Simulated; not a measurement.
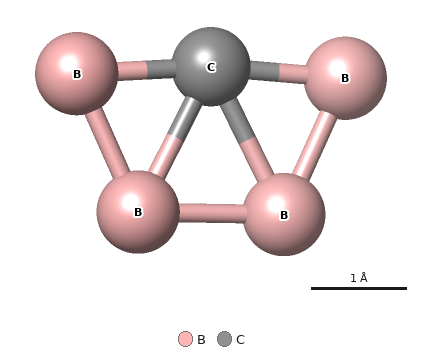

Fig. 1: The structure (ball-and-stick view, seen at a tilt).

## CB$_{4}$ (charge +1): single-point calculation

CB$_{4}$, charge +1, multiplicity 6, computed with UKS CAM-B3LYP/cc-pVDZ.

Some settings of this run were made unusual or wrong on purpose. The geometry comes from this level: PBE0-D4/def2-SVP.

The input:
```yaml
crystal:
  periodic: [false, false, false]
  atoms:
    - {symbol: B, position_ang: [-1.476944, -0.521717, 0.058793]}
    - {symbol: B, position_ang: [1.178395, -0.161947, -0.076648]}
    - {symbol: B, position_ang: [0.754811, 1.373543, 0.027488]}
    - {symbol: B, position_ang: [-0.032224, -1.190071, -0.059909]}
    - {symbol: C, position_ang: [-0.424048, 0.500192, 0.050265]}
basis:
  gaussian: {orbitals: cc-pVDZ, fitting: {mean_field: def2-universal-jkfit}}
total_charge: 1
magnetization: {spin_polarized: true, initial_magnetization: 5}
hamiltonian: {xc: {name: CAM-B3LYP}}
scf: {omitted_lower_state_checks: [starts]}
```

Run on 4 threads of Arm Neoverse V2, 23 GiB of memory available, shared host.

Command:
```bash
dft run in.yaml --threads 4 --pin off --events-out ev --progress --plain --max-ram 3916MiB
```

The program's output:
```
Functional definition: CAM-B3LYP
  name "CAM-B3LYP"
  cite "Yanai, Tew & Handy, Chem. Phys. Lett. 393, 51 (2004) doi:10.1016/j.cplett.2004.06.011"
  cite "Iikura, Tsuneda, Yanai & Hirao, J. Chem. Phys. 115, 3540 (2001) doi:10.1063/1.1383587"
  cite "Becke, Phys. Rev. A 38, 3098 (1988) doi:10.1103/PhysRevA.38.3098"
  cite "Lee, Yang & Parr, Phys. Rev. B 37, 785 (1988) doi:10.1103/PhysRevB.37.785"
  cite "Vosko, Wilk & Nusair, Can. J. Phys. 58, 1200 (1980) doi:10.1139/p80-159"
  parameter alpha = 0.19
  parameter beta = 0.46
  parameter omega = 0.33/bohr
  parameter ac = 0.81
  # Exact exchange under (alpha + beta erf(omega r))/r, Becke's under what is left of 1/r.
  exchange = (1 - alpha - beta)*b88_x + beta*b88_x_sr(omega) + alpha*exact_x + beta*exact_x_lr(omega)
  correlation = (1 - ac)*vwn5_c + ac*lyp_c
these checks for a lower state are left out or cut short: starts
375 factors; integrals over basis functions are off by at most 2.0e-2 eV
375 factors; integrals over basis functions are off by at most 4.3e-6 eV
mean field evaluation 1: about -3707.5410 eV, gradient 3.8e1 eV
mean field evaluation 2: about -3703.9931 eV, gradient 4.4e1 eV
mean field evaluation 4: about -3715.3577 eV, gradient 3.0e0 eV
mean field evaluation 8: about -3715.4766 eV, gradient 2.9e-1 eV
mean field evaluation 16: about -3716.9005 eV, gradient 2.4e0 eV
mean field -3717.00977171 eV, -136.5975896306 hartree, gradient 3.1e-5 eV, S^2 8.778242; 0 other end points of the search recorded, 0 dependent functions left out
reference -3717.00988389 eV, -136.5975937531 hartree; 15, 10 occupied and 55, 60 virtual orbitals, 375 factors
Total energy: -3717.00988389 eV, -136.5975937531 hartree
Checks for a lower state left out: starts
```

What the run reported:

| quantity | value |
| --- | --- |
| outcome | converged |
| total energy | −3717.0099 eV |
| ⟨S²⟩ | 8.778 |
| SCF solution under orbital rotations | stable |
| wall time | 1.2 s (CPU time 4.1 s) |
| peak memory | 0.14 GiB |

A setting was made wrong on purpose: spin. The run converged all the same; its numbers are those of the faulty input and shouldn't be used.
